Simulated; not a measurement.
**Ba2NCl: density, localisation and related maps**

```cif
data_structure
_symmetry_space_group_name_H-M 'P 1'
_symmetry_Int_Tables_number 1
_cell_length_a 3.9973
_cell_length_b 3.9973
_cell_length_c 22.3673
_cell_angle_alpha 90.000
_cell_angle_beta 90.000
_cell_angle_gamma 120.000
_cell_volume 309.51
loop_
_atom_site_label
_atom_site_type_symbol
_atom_site_fract_x
_atom_site_fract_y
_atom_site_fract_z
_atom_site_occupancy
Ba1 Ba 0.00000 0.00000 0.23180 1
Ba2 Ba 0.66667 0.33333 0.56514 1
Ba3 Ba 0.33333 0.66667 0.89847 1
Ba4 Ba 0.66667 0.33333 0.10153 1
Ba5 Ba 0.33333 0.66667 0.43486 1
Ba6 Ba 0.00000 0.00000 0.76820 1
N1 N 0.33333 0.66667 0.16667 1
N2 N 0.00000 0.00000 0.50000 1
N3 N 0.66667 0.33333 0.83333 1
Cl1 Cl 0.00000 0.00000 0.00000 1
Cl2 Cl 0.66667 0.33333 0.33333 1
Cl3 Cl 0.33333 0.66667 0.66667 1
```

Space group R-3m; a structure from a database of computed crystals, not necessarily the ambient phase.

Theory: DFT LDA, scalar-relativistic, plane waves, PAW.

Core electrons are frozen (PAW), and the valence fields are smoothed inside the atomic spheres.

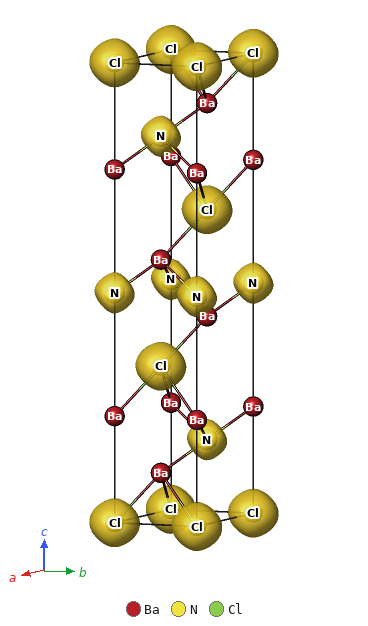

Figure 1. Isosurface of the electron localisation function at 0.75 (yellow), seen at an oblique angle. Core shells and regions of very low density are left out. Sticks mark near contacts.

> What do the ELF domains correspond to?

The ELF exceeds this value in three regions wrapped around Cl (the valence shell of each) and three regions wrapped around N (the valence shell of each), counted in one cell of 12 atoms. Any copies at cell faces, edges or corners count once. Along the contacts the grid gives the following. Ba–N (2.73 Å): the ELF is about 0.15 at the midpoint (an ionic contact with no shared pair). Ba–Cl (3.24 Å): the ELF is about 0.10 at the midpoint; an ionic contact with no shared pair.

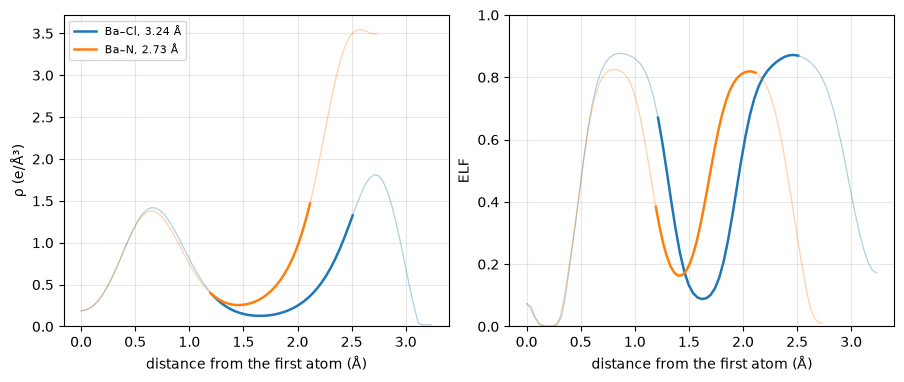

Figure 2. Valence pseudo-density and ELF along straight lines between neighbouring atoms. Thin, pale parts lie inside the atomic spheres.

> What can be read from the curves?

Ba–Cl (3.24 Å): ρ is about 0.13 e/Å³ halfway; the ELF is about 0.10 at the midpoint (a closed-shell, largely ionic contact).
Ba–N (2.73 Å): ρ at the midpoint is about 0.27 e/Å³; the ELF is about 0.15 at the midpoint: a closed-shell, largely ionic contact.

> Does the calculation make it a metal, or give it a gap?

It is gapped, with a Kohn–Sham gap of 0.81 eV on the k-point mesh (the band edges may lie off the mesh, which would make the gap smaller).

Run time: the LDA cell relaxation behind this (4 atoms in its input) took 4.7 min of wall time on one thread of Arm Neoverse N1, with a peak memory of 0.53 GiB. Command: `dft run input.yaml --threads 1 --pin off --max-ram 2048MiB --backend cpu --events-out ev --progress --plain --runs-dir out`. The host was shared, and the program was a development build.
